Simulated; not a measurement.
# Charge state +1 of V_Li (site 2) in Li5SbO5 (C2/m)

How does the lattice of Li5SbO5 (C2/m) respond to V_Li (site 2) at charge +1, and which states lie at the filling edge? The model is a cell of 88 host atoms with 1 Li taken out.

Main program and level: unnamed code; plane-wave PAW DFT, PBEsol; relaxation and single points of a defect supercell at fixed charge in a uniform background.

## Step 1: Starting point

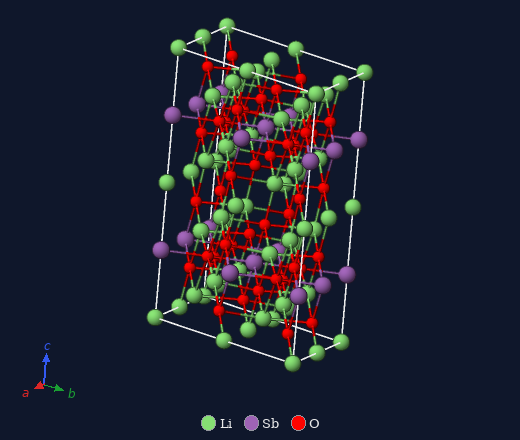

The starting structure, seen slightly off an axis (lithium green, antimony purple, oxygen red). Bonds to atoms that aren't drawn are left out. Some periodic images of atoms are drawn too.

The cell holds 87 atoms: 39 Li, 8 Sb and 40 O. Cell: a = 10.478 Å, b = 10.478 Å, c = 11.601 Å, α = 107.4°, β = 107.4°, γ = 45.2°. It derives from Li5SbO5 (space group C2/m). Nearest the centre at fractional (0.500, 0.500, 0.750): O83 at 1.95 Å, O22 at 1.95 Å, O20 at 2.12 Å, O86 at 2.12 Å, Li78 at 2.64 Å, Li16 at 2.64 Å, Sb72 at 2.90 Å, Sb82 at 2.90 Å. The cell carries charge +1.

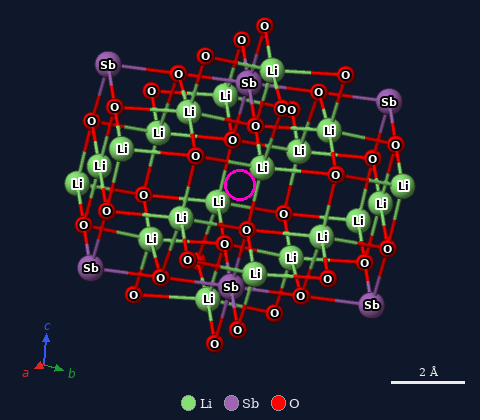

The atoms within 5 Å of the centre. A ring marks the centre wherever it is empty.

Coordinates:

```xyz
87
Lattice="9.6725 -4.0286 -0.0043 9.6725 4.0286 -0.0043 -3.7619 0.0000 10.9737" Properties=species:S:1:pos:R:3 pbc="T T T"
Li    1.5529    0.0000    3.6041
Li   -0.9405    0.0000    2.7434
Li    5.0423    0.0000    4.7159
Li    2.7493    0.0000    0.7667
Li    6.2387    0.0000    1.8784
Sb    0.0000    0.0000    0.0000
O    -0.1504    0.0000    4.5302
O     4.8363    0.0000   -0.0021
O     6.8633    0.0000    3.7355
O     0.9282    0.0000    1.7471
O     7.9420    0.0000    0.9524
Li   -0.3281    0.0000    9.0909
Li   -2.8214    0.0000    8.2302
Li    3.1614    0.0000   10.2027
Li    0.8683    0.0000    6.2535
Li    4.3578    0.0000    7.3653
Sb   -1.8809    0.0000    5.4868
O    -2.0313    0.0000   10.0170
O     2.9553    0.0000    5.4847
O     4.9824    0.0000    9.2223
O    -0.9527    0.0000    7.2339
O     6.0611    0.0000    6.4392
Li    6.3891    2.0143    3.6020
Li    3.8958    2.0143    2.7413
Li    9.8786    2.0143    4.7137
Li    7.5855    2.0143    0.7645
Li   11.0750    2.0143    1.8763
Sb    4.8363    2.0143   -0.0021
O     4.6858    2.0143    4.5281
O     9.6725    2.0143   -0.0043
O    11.6996    2.0143    3.7333
O     5.7645    2.0143    1.7450
O    12.7783    2.0143    0.9502
Li    4.5082    2.0143    9.0888
Li    2.0149    2.0143    8.2281
Li    7.9977    2.0143   10.2006
Li    5.7046    2.0143    6.2514
Li    9.1941    2.0143    7.3631
Sb    2.9553    2.0143    5.4847
O     2.8049    2.0143   10.0149
O     7.7916    2.0143    5.4826
O     9.8187    2.0143    9.2202
O     3.8836    2.0143    7.2318
O    10.8974    2.0143    6.4371
Li    6.3891   -2.0143    3.6020
Li    3.8958   -2.0143    2.7413
Li    9.8786   -2.0143    4.7137
Li    7.5855   -2.0143    0.7645
Li   11.0750   -2.0143    1.8763
Sb    4.8363   -2.0143   -0.0021
O     4.6858   -2.0143    4.5281
O     9.6725   -2.0143   -0.0043
O    11.6996   -2.0143    3.7333
O     5.7645   -2.0143    1.7450
O    12.7783   -2.0143    0.9502
Li    4.5082   -2.0143    9.0888
Li    2.0149   -2.0143    8.2281
Li    7.9977   -2.0143   10.2006
Li    5.7046   -2.0143    6.2514
Li    9.1941   -2.0143    7.3631
Sb    2.9553   -2.0143    5.4847
O     2.8049   -2.0143   10.0149
O     7.7916   -2.0143    5.4826
O     9.8187   -2.0143    9.2202
O     3.8836   -2.0143    7.2318
O    10.8974   -2.0143    6.4371
Li   11.2254    0.0000    3.5999
Li    8.7321    0.0000    2.7391
Li   14.7149    0.0000    4.7116
Li   12.4218    0.0000    0.7624
Li   15.9112    0.0000    1.8742
Sb    9.6725    0.0000   -0.0043
O     9.5221    0.0000    4.5259
O    14.5088    0.0000   -0.0064
O    16.5359    0.0000    3.7312
O    10.6008    0.0000    1.7428
O    17.6145    0.0000    0.9481
Li    9.3445    0.0000    9.0867
Li   12.8339    0.0000   10.1984
Li   10.5408    0.0000    6.2492
Li   14.0303    0.0000    7.3610
Sb    7.7916    0.0000    5.4826
O     7.6412    0.0000   10.0127
O    12.6279    0.0000    5.4804
O    14.6549    0.0000    9.2180
O     8.7198    0.0000    7.2296
O    15.7336    0.0000    6.4349
```

Screening for the image-charge correction: ε∞ = (3.28, 3.42, 3.24), ε0 = principal values (10.17, 11.71, 14.19), from a response run on this crystal (DFPT, PBEsol) at that run's own cell.

The cell's shortest repeat is 8.1 Å.

The run is spin-polarised, with the moment locked to 2 μB.

## Step 2: Relaxing the atoms, PBEsol

Each atom starts 0.05 Å or so off its site in a random direction: a symmetric start keeps its symmetry, and would miss off-centre moves and Jahn–Teller distortions. Forces are taken at one point at (¼, ¼, ¼). The cell holds 1 electron fewer than the neutral one, with a uniform background that keeps it neutral on the whole. The moment is locked at 2 μB to get this spin state; other moments, where tried, are runs of their own.

A first try with fixed occupations did not converge (125 cycles in all, 4.3 min). This run has a Fermi–Dirac width of 0.01 eV.

qp1_M2.relax_smeared/input.yaml

```yaml
crystal:
  lattice:
    - [4.83626049, -2.01428815, -0.002135]
    - [4.83626049, 2.01428815, -0.002135]
    - [-1.88092547, 0.0, 5.48682516]
  atoms:
    - { symbol: Li, position: [0.28832333, 0.28832333, 0.65709259] }
    - { symbol: Li, position: [0.0, 0.0, 0.5] }
    - { symbol: Li, position: [0.6885477, 0.6885477, 0.86002782] }
    - { symbol: Li, position: [0.3114523, 0.3114523, 0.13997218] }
    - { symbol: Li, position: [0.71167667, 0.71167667, 0.34290741] }
    - { symbol: Sb, position: [0.0, 0.0, 0.0] }
    - { symbol: O, position: [0.14502679, 0.14502679, 0.82576217] }
    - { symbol: O, position: [0.5, 0.5, 0.0] }
    - { symbol: O, position: [0.84208943, 0.84208943, 0.68146151] }
    - { symbol: O, position: [0.15791057, 0.15791057, 0.31853849] }
    - { symbol: O, position: [0.85497321, 0.85497321, 0.17423783] }
  supercell: [2, 2, 2]
  defects: [{ vacancy: 78 }]
total_charge: 1
basis:
  ecutwfc: 420
  xc_grid: 2
hamiltonian:
  xc: pbesol
kpoints:
  mp_grid: { grid: [1, 1, 1], shift: [0.25, 0.25, 0.25] }
magnetization:
  spin_polarized: true
  initial_magnetization: 2
  spin_locking: { lock_magnetization: hard }
scf:
  occupations: { method: fermi_dirac, width: 0.01 }
  max_iter: 60
output:
  forces: true
  charged_corrections:
    epsilon: [3.28, 3.42, 3.24]
    static_epsilon: [[14.06, 0.0, 0.71], [0.0, 11.71, 0.0], [0.71, 0.0, 10.3]]
relax:
  f_tol: 0.02
  max_steps: 80
  random_displacement: { amplitude: 0.05, seed: 5324 }
checkpoint:
  write: "../qp1_M2.relax_smeared.run"
  compress: false
  write_wavefunctions: true
  write_every: 100000
```

Launch:

```sh
$ dft run input.yaml --threads 4 --pin off --max-ram 7536MiB --backend cpu --events-out ev --progress --plain --runs-dir out
```

Numbers of over 12 decimals in the logs are rounded to 6 here.

The program printed:

```text
[... repeated set-up lines and file paths are left out, and long positions are rounded to six places ...]
Engine: dft, aarch64-unknown-linux-gnu
Pseudopotentials: kind: paw
Pseudopotential: Li, paw, valence charge 3, recommended cutoff 420 eV (normal), Li.paw
Pseudopotential: Sb, paw, valence charge 15, recommended cutoff 420 eV (normal), Sb.paw
Pseudopotential: O, paw, valence charge 6, recommended cutoff 420 eV (normal), O.paw
Functional definition: PBEsol
  exchange = pbesol_x
  correlation = pbesol_c
Crystal: 87 atoms, lattice volume = 855.080 Å³
Basis set: ecut = 420 eV, 16739 PW (Γ), exchange–correlation on 144×144×160 points (8 copies of the dense FFT grid, shifted against one another)
Bands: 326, of which v1, the nominal top of the filled ones, is band 238 counted from 1 (237 counted from 0)
Symmetry: 1 space group operations
k-points: 1
Non-local potential: Li, projectors of the file, l = 0: 3, l = 1: 2, l = 2: 1
Non-local potential: Sb, projectors of the file, l = 0: 2, l = 1: 2, l = 2: 2, l = 3: 2
Non-local potential: O, projectors of the file, l = 0: 2, l = 1: 2, l = 2: 1
PAW form: soft (Blöchl's): semilocal exchange-correlation on the pseudo side does not see the compensation charge
PAW frozen core: Sb, regenerated for the run's functional, and the local potential with it (the file was generated under x = pbe(κ = 0.804, μ = 0.219515), c = pbe(β = 0.066725))
PAW frozen core: O, regenerated for the run's functional, and the local potential with it (the file was generated under x = pbe(κ = 0.804, μ = 0.219515), c = pbe(β = 0.066725))
PAW one-centre angular grid: Li, 110 points (default); XC on 64 Gauss nodes
PAW one-centre angular grid: Sb, 590 points (default); XC on 64 Gauss nodes
PAW one-centre angular grid: O, 110 points (default); XC on 64 Gauss nodes
Initial density: superposition of atomic densities (chi_scale 0.1, normalization cell, long waves kept (reshape's long-wave potential 0.25 eV rms))
Starting moments: Σ|m| = 2 μB on 87 of 87 sites
Initial wavefunctions: pseudopotential atomic-orbital guess
Functional: x = pbesol(κ = 0.804, μ = 0.123457), c = pbesol(β = 0.046)
SCF iter   1: F=—  HF=-81699.572232 eV  |F-HF|=—  |Δ(HF+E_count)|=         —  Δρ=4.44e-2 (↑3.87e-2 ↓4.44e-2)  dr2=6.44e1  dr2_m=8.35e-1  M=2.000 μB ∫|m|=2.062 μB  β_m=0.30  ethr=3.10e-3  ⟨swp⟩=5.0  Hψ=2566  notcnv=0  defer=104
preconditioner: auto → Resta (q_TF=auto, 2.475 Å⁻¹)  ε∞=3.2  [insulator: Δε(μ)=0.216 eV  Ē_g=15.261 eV  σ=0.010 eV  W_gap=1.00  n_scr=210 (ndim 8)  ℏωp=22.6 eV  f_vac=0.000  D(μ)=0.00/eV (n_scr^D=0)  ε∞_Penn≈3.2]
spin=Collinear: Resta preconditioning applied to the charge; magnetization (m = ρ↑ − ρ↓) channel mixes plain (no charge-response kernel on spin).
SCF iter   2: F=—  HF=-81688.230891 eV  |F-HF|=—  |Δ(HF+E_count)|=    1.13e1  Δρ=3.31e-2 (↑2.55e-2 ↓3.31e-2)  dr2=2.99e1  dr2_m=8.21e-1  M=2.000 μB ∫|m|=2.111 μB  β_m=0.44  ethr=3.10e-3  ⟨swp⟩=2.0  Hψ=897  notcnv=0  defer=166
SCF iter   3: F=—  HF=-81684.804315 eV  |F-HF|=—  |Δ(HF+E_count)|=    3.43e0  Δρ=3.04e-2 (↑1.69e-2 ↓3.04e-2)  dr2=2.06e1  dr2_m=8.93e-1  M=2.000 μB ∫|m|=2.186 μB  β_m=0.46  ethr=3.10e-3  ⟨swp⟩=2.0  Hψ=1001  notcnv=0  defer=167
SCF iter   4: F=—  HF=-81681.668944 eV  |F-HF|=—  |Δ(HF+E_count)|=    3.14e0  Δρ=1.80e-2 (↑7.31e-3 ↓1.80e-2)  dr2=6.95e0  dr2_m=4.35e-1  M=2.000 μB ∫|m|=2.200 μB  β_m=0.48  ethr=3.10e-3  ⟨swp⟩=2.5  Hψ=778  notcnv=0  defer=167
SCF iter   5: F=—  HF=-81681.369251 eV  |F-HF|=—  |Δ(HF+E_count)|=   3.00e-1  Δρ=1.84e-2 (↑5.45e-3 ↓1.84e-2)  dr2=6.17e0  dr2_m=4.69e-1  M=2.000 μB ∫|m|=2.204 μB  β_m=0.39  ethr=1.46e-3  ⟨swp⟩=2.5  Hψ=1001  notcnv=0  defer=166
SCF iter   6: F=—  HF=-81681.044321 eV  |F-HF|=—  |Δ(HF+E_count)|=   3.25e-1  Δρ=1.20e-2 (↑2.73e-3 ↓1.20e-2)  dr2=2.76e0  dr2_m=2.76e-1  M=2.000 μB ∫|m|=2.245 μB  β_m=0.61  ethr=1.30e-3  ⟨swp⟩=2.0  Hψ=589  notcnv=0  defer=166
SCF iter   7: F=—  HF=-81681.146871 eV  |F-HF|=—  |Δ(HF+E_count)|=   1.03e-1  Δρ=1.01e-2 (↑3.37e-3 ↓1.01e-2)  dr2=2.01e0  dr2_m=1.30e-1  M=2.000 μB ∫|m|=2.204 μB  β_m=0.49  ethr=5.79e-4  ⟨swp⟩=2.0  Hψ=783  notcnv=0  defer=166
SCF iter   8: F=—  HF=-81681.060259 eV  |F-HF|=—  |Δ(HF+E_count)|=   8.66e-2  Δρ=9.50e-3 (↑1.64e-3 ↓9.50e-3)  dr2=1.27e0  dr2_m=1.43e-1  M=2.000 μB ∫|m|=2.215 μB  β_m=0.40  ethr=4.22e-4  ⟨swp⟩=2.0  Hψ=741  notcnv=0  defer=166
SCF iter   9: F=—  HF=-81680.994248 eV  |F-HF|=—  |Δ(HF+E_count)|=   6.60e-2  Δρ=4.35e-3 (↑9.48e-4 ↓4.35e-3)  dr2=2.69e-1  dr2_m=3.57e-2  M=2.000 μB ∫|m|=2.195 μB  β_m=0.44  ethr=2.66e-4  ⟨swp⟩=2.0  Hψ=515  notcnv=0  defer=166
SCF iter  10: F=—  HF=-81681.017409 eV  |F-HF|=—  |Δ(HF+E_count)|=   2.32e-2  Δρ=7.40e-3 (↑8.29e-4 ↓7.40e-3)  dr2=9.70e-1  dr2_m=1.01e-1  M=2.000 μB ∫|m|=2.221 μB  β_m=0.37  ethr=5.65e-5  ⟨swp⟩=2.0  Hψ=684  notcnv=0  defer=166  recentre
SCF iter  11: F=—  HF=-81681.000626 eV  |F-HF|=—  |Δ(HF+E_count)|=   1.68e-2  Δρ=3.90e-3 (↑6.35e-4 ↓3.90e-3)  dr2=2.10e-1  dr2_m=2.95e-2  M=2.000 μB ∫|m|=2.199 μB  β_m=0.34  ethr=5.65e-5  ⟨swp⟩=2.0  Hψ=516  notcnv=0  defer=166
SCF iter  12: F=—  HF=-81680.995432 eV  |F-HF|=—  |Δ(HF+E_count)|=   5.19e-3  Δρ=2.07e-3 (↑4.56e-4 ↓2.07e-3)  dr2=5.00e-2  dr2_m=8.44e-3  M=2.000 μB ∫|m|=2.195 μB  β_m=0.32  ethr=4.41e-5  ⟨swp⟩=2.0  Hψ=627  notcnv=0  defer=166
SCF iter  13: F=—  HF=-81680.997892 eV  |F-HF|=—  |Δ(HF+E_count)|=   2.46e-3  Δρ=1.45e-3 (↑3.11e-4 ↓1.45e-3)  dr2=2.96e-2  dr2_m=3.78e-3  M=2.000 μB ∫|m|=2.193 μB  β_m=0.34  ethr=1.05e-5  ⟨swp⟩=2.0  Hψ=574  notcnv=0  defer=166
SCF iter  14: F=—  HF=-81680.998336 eV  |F-HF|=—  |Δ(HF+E_count)|=   4.44e-4  Δρ=1.13e-3 (↑2.06e-4 ↓1.13e-3)  dr2=1.88e-2  dr2_m=2.25e-3  M=2.000 μB ∫|m|=2.193 μB  β_m=0.32  ethr=6.21e-6  ⟨swp⟩=2.0  Hψ=502  notcnv=0  defer=166
SCF iter  15: F=—  HF=-81680.998097 eV  |F-HF|=—  |Δ(HF+E_count)|=   2.39e-4  Δρ=4.68e-4 (↑1.10e-4 ↓4.68e-4)  dr2=3.49e-3  dr2_m=4.30e-4  M=2.000 μB ∫|m|=2.192 μB  β_m=0.34  ethr=3.95e-6  ⟨swp⟩=1.5  Hψ=487  notcnv=0  defer=166
SCF iter  16: F=—  HF=-81680.997941 eV  |F-HF|=—  |Δ(HF+E_count)|=   1.56e-4  Δρ=2.75e-4 (↑7.17e-5 ↓2.75e-4)  dr2=1.31e-3  dr2_m=1.39e-4  M=2.000 μB ∫|m|=2.192 μB  β_m=0.31  ethr=7.33e-7  ⟨swp⟩=1.5  Hψ=721  notcnv=0  defer=166
SCF iter  17: F=—  HF=-81680.997942 eV  |F-HF|=—  |Δ(HF+E_count)|=   6.80e-7  Δρ=9.29e-5 (↑4.43e-5 ↓9.29e-5)  dr2=1.14e-4  dr2_m=1.67e-5  M=2.000 μB ∫|m|=2.191 μB  β_m=0.36  ethr=2.75e-7  ⟨swp⟩=1.0  Hψ=486  notcnv=0  defer=166
[...]
SCF iter  10: F=—  HF=-81682.544794 eV  |F-HF|=—  |Δ(HF+E_count)|=   4.31e-7  Δρ=5.98e-6 (↑4.00e-6 ↓5.98e-6)  dr2=1.70e-6  dr2_m=2.94e-8  M=2.000 μB ∫|m|=2.207 μB  β_m=0.67  ethr=6.65e-10  ⟨swp⟩=2.0  Hψ=591  notcnv=0  defer=166
SCF iter  11: F=—  HF=-81682.544794 eV  |F-HF|=—  |Δ(HF+E_count)|=   2.28e-7  Δρ=4.64e-6 (↑1.82e-6 ↓4.64e-6)  dr2=7.31e-7  dr2_m=4.21e-8  M=2.000 μB ∫|m|=2.207 μB  β_m=0.77  ethr=3.57e-10  ⟨swp⟩=2.0  Hψ=697  notcnv=0  defer=166
SCF iter  12: F=—  HF=-81682.544794 eV  |F-HF|=—  |Δ(HF+E_count)|=   1.26e-7  Δρ=7.27e-6 (↑2.34e-6 ↓7.27e-6)  dr2=8.45e-7  dr2_m=6.94e-8  M=2.000 μB ∫|m|=2.207 μB  β_m=0.60  ethr=1.54e-10  ⟨swp⟩=2.0  Hψ=722  notcnv=0  defer=166
SCF iter  13: F=—  HF=-81682.544794 eV  |F-HF|=—  |Δ(HF+E_count)|=   3.46e-8  Δρ=3.94e-6 (↑1.22e-6 ↓3.94e-6)  dr2=4.48e-7  dr2_m=2.47e-8  M=2.000 μB ∫|m|=2.207 μB  β_m=0.52  ethr=1.54e-10  ⟨swp⟩=2.0  Hψ=680  notcnv=0  defer=166
SCF iter  14: F=—  HF=-81682.544794 eV  |F-HF|=—  |Δ(HF+E_count)|=   1.07e-8  Δρ=2.42e-6 (↑9.51e-7 ↓2.42e-6)  dr2=1.57e-7  dr2_m=8.48e-9  M=2.000 μB ∫|m|=2.207 μB  β_m=0.47  ethr=9.42e-11  ⟨swp⟩=1.0  Hψ=486  notcnv=0  defer=166
iter 15 did not close the SCF: its close was put off for a magnetic moment that had not settled (scf_convergence_deferred on its scf_iter line)
SCF iter  15: F=-81682.544794 eV  HF=-81682.544794 eV  |F-HF|=1.78e-8  |Δ(HF+E_count)|=   1.04e-8  Δρ=1.11e-6 (↑5.56e-7 ↓1.11e-6)  dr2=3.96e-8  dr2_m=2.49e-9  M=2.000 μB ∫|m|=2.207 μB  β_m=0.53  ethr=2.10e-11  ⟨swp⟩=3.0  Hψ=1268  notcnv=0
iter 16 did not close the SCF: its close was put off for a magnetic moment that had not settled (scf_convergence_deferred on its scf_iter line)
SCF iter  16: F=-81682.544794 eV  HF=-81682.544794 eV  |F-HF|=2.83e-8  |Δ(HF+E_count)|=   4.02e-9  Δρ=1.20e-6 (↑4.85e-7 ↓1.20e-6)  dr2=4.00e-8  dr2_m=2.57e-9  M=2.000 μB ∫|m|=2.207 μB  β_m=0.51  ethr=8.31e-12  ⟨swp⟩=1.5  Hψ=1248  notcnv=0
iter 17 did not close the SCF: its close was put off for a magnetic moment that had not settled (scf_convergence_deferred on its scf_iter line)
SCF iter  17: F=-81682.544794 eV  HF=-81682.544794 eV  |F-HF|=5.88e-9  |Δ(HF+E_count)|=  9.02e-10  Δρ=9.02e-7 (↑3.38e-7 ↓9.02e-7)  dr2=1.12e-8  dr2_m=1.97e-9  M=2.000 μB ∫|m|=2.207 μB  β_m=0.51  ethr=8.31e-12  ⟨swp⟩=1.0  Hψ=1157  notcnv=0
SCF iter  18: F=-81682.544794 eV  HF=-81682.544794 eV  |F-HF|=2.85e-9  |Δ(HF+E_count)|=  8.73e-10  Δρ=4.34e-7 (↑2.31e-7 ↓4.34e-7)  dr2=4.97e-9  dr2_m=2.89e-10  M=2.000 μB ∫|m|=2.207 μB  ethr=2.36e-12  ⟨swp⟩=1.0  Hψ=1300  notcnv=0
SCF 6 converged in 18 iterations: F = -81682.544794 eV  dr2 = 4.97e-9
relax step   6: F+E_penalty+E_count = -81682.54479409 eV  Δ(F+E_penalty+E_count) = -6.791e-4 eV  max|allowed force component| = 3.902e-3 eV/Å  Δτ_max = 0.0156 Å  (18 SCF iters, accepted)
NSCF: frozen V_eff on 1 k-points
the band table was solved once a step of the walk had ended and its energy, with any forces and stress, was formed, with the checks that follow a solve (2736 applications of the Hamiltonian). They found nothing against the state; [...]
SCF converged after 18 iterations
Stability checked in part: among states of this total moment the steps that led to this state did not find it unstable. No probe was made; neither looks for a lower state of another moment (fixed_total_moment; see scf.lower_state_search)
Magnetization: 2.0000 μB (239.0000 up, 237.0000 down)
Absolute magnetization: 2.2076 μB (∫|ρ↑−ρ↓|, with the PAW one-centre terms)
Spin contamination: 0.0018 ħ² per cell (⟨S²⟩ above its minimum at these occupations)
Per-site moments (μB) at R_I (Å): [(-0.000256766, 0.805248), (-7.897456118810615e-5, 0.805984), (0.000835621, 0.807534), [... 84 left out ...]
Free energy (F): -81682.544794 eV
Harris-Foulkes:  -81682.544794 eV  (|F-HF|=2.85e-9)
Internal energy: -81682.525385 eV  (E = F + TS)
E sigma→0 (E₀):  -81682.535090 eV
Entropy (-TS):   -0.019409 eV (-0.223 meV/atom)
Fermi energy:    4.754714 (↑ 6.562750, ↓ 4.754689) eV
--- Per-component energies (eV) ---
  E_band       = -5075.476870
  E_kinetic    = 9587.421191
  E_local      = -36388.049010  (includes V_loc(G=0)·N_el)
  E_nonlocal   = 3634.800218
  E_hartree    = 14574.812088
  E_xc         = -4456.162961
  E_vxc        = -5090.438036  (∫ρ·V_xc dr)
  E_paw        = -42935.801368  (= ΣΔE_a)
  E_vpaw       = -5968.933073  (= ΣTr[D̂ρ^β])
  E_aug_tail   = 0.098181  (compensation charges beyond the density's cutoff)
  E_ewald      = -25703.710096
  E_core_change = 4.066372  (= ΣΔE_core)
  E_smearing   = -0.019409  (= −TS)
  E_closure    = 0.000000  (closes the sum)
  E_deformation_potential = 16.289231  (in the stress; not in F)
  Σ components = -81682.544794   (vs F -81682.544794, Δ=0.00e0)
--- Forces (eV/Å), atoms counted from 1 ---
  atom   1  Li     0.00045314    -0.00032884    -0.00013276
  atom   2  Li     0.00000571    -0.00081427     0.00034265
  [... 13 atoms left out ...]
  atom  16  Li     0.00176408     0.00113082    -0.00031373
  [... 3 atoms left out ...]
  atom  20  O      0.00165044    -0.00079802     0.00044943
  [... 1 atom left out ...]
  atom  22  O      0.00093955    -0.00090084    -0.00000870
  [... 13 atoms left out ...]
  atom  36  Li     0.00060783     0.00101256     0.00105027
  [... 21 atoms left out ...]
  atom  58  Li     0.00044732    -0.00019546     0.00085124
  [... 13 atoms left out ...]
  atom  72  Sb    -0.00320743     0.00119795     0.00204807
  [... 5 atoms left out ...]
  atom  78  Li    -0.00130687     0.00040861     0.00119896
  [... 3 atoms left out ...]
  atom  82  Sb     0.00203486     0.00097845    -0.00388839
  atom  83  O     -0.00107557    -0.00076128     0.00019620
  [... 2 atoms left out ...]
  atom  86  O     -0.00160689    -0.00029247     0.00116940
  [... 1 atom left out ...]
  max |Σ_I F_I| component: 8.21e-6 eV/Å
--- Charged-cell corrections in eV (Makov–Payne, q = +1.000 e, ε = [[14.060, 0.000, 0.710], [0.000, 11.710, 0.000], [0.710, 0.000, 10.300]]) ---
  F (periodic)     = -81682.544794  (uncorrected; the corrections below are reported, never added to it)
  E_corr1          = +0.174125  (monopole, q²α_M/2ε̄L, of the cell on which ε is isotropic)
  F Makov-Payne    = -81682.370669  (F + E_corr1; no measured alignment; for a localised charge, not one spread in a band: unchecked)
  no potential alignment in this run, which stands beside a crystal: run the host's input off dft write-host-input, and read the two finished runs by dft place-levels (neither reads a slab, a wire or a sheet, whose cell leaves a vacuum)
--- Band table (eV) ---
  k-point 0 ↑: bands = ["-37.5491", "-37.5470", "-37.4964", "-37.4837", [... 318 left out ...] "17.1210", "17.1262", "17.3054", "17.3941"]
  k-point 0 ↓: bands = ["-37.5501", "-37.5480", "-37.5002", "-37.4847", [... 318 left out ...] "17.1296", "17.1446", "17.3178", "17.4088"]
--- Relaxed structure (6 steps of the walk, 6 accepted, 0 SCFs on fresh bases) ---
  F+E_penalty+E_count = -81682.54479409 eV   max|allowed force component| = 3.902e-3 eV/Å
  atoms:
    - { symbol: Li, position: [0.146663, 0.146826, 0.329864] }
    - { symbol: Li, position: [0.000717, -0.000903, 0.249624] }
    [... 13 atoms left out ...]
    - { symbol: Li, position: [0.366664, 0.366500, 0.679238] }
    [... 3 atoms left out ...]
    - { symbol: O, position: [0.416610, 0.412761, 0.849156] }
    [... 1 atom left out ...]
    - { symbol: O, position: [0.425102, 0.424756, 0.576279] }
    [... 13 atoms left out ...]
    - { symbol: Li, position: [0.344799, 0.838488, 0.927374] }
    [... 21 atoms left out ...]
    - { symbol: Li, position: [0.838833, 0.345198, 0.927912] }
    [... 13 atoms left out ...]
    - { symbol: Sb, position: [0.498558, 0.498671, -0.001621] }
    [... 5 atoms left out ...]
    - { symbol: Li, position: [0.633281, 0.633137, 0.820010] }
    [... 3 atoms left out ...]
    - { symbol: Sb, position: [0.501129, 0.501259, 0.500895] }
    - { symbol: O, position: [0.575260, 0.574493, 0.922988] }
    [... 2 atoms left out ...]
    - { symbol: O, position: [0.586461, 0.583790, 0.650105] }
    [... 1 atom left out ...]
```

Run time: 5.8 min. Hardware: 4 threads of Arm Neoverse V1, shared host; peak memory 3.3 GiB.

[end of part 1 of 2]

[Logs are printed without paths, hosts, clocks, repeated set-up lines and the standing remarks that a program may print on its own settings, such as how far it seeks lower states.]

[Hosts, paths, dates, database ids (printed as entryN), source tags and the programs' standing remarks are cut or masked in the printed files.]

[A defect's name tells the site on which it was built; relaxed atoms can leave that site.]

[For some hosts the program warned that the k-mesh of the response run may be too coarse for force constants and the static dielectric constant; such warnings are not shown here.]
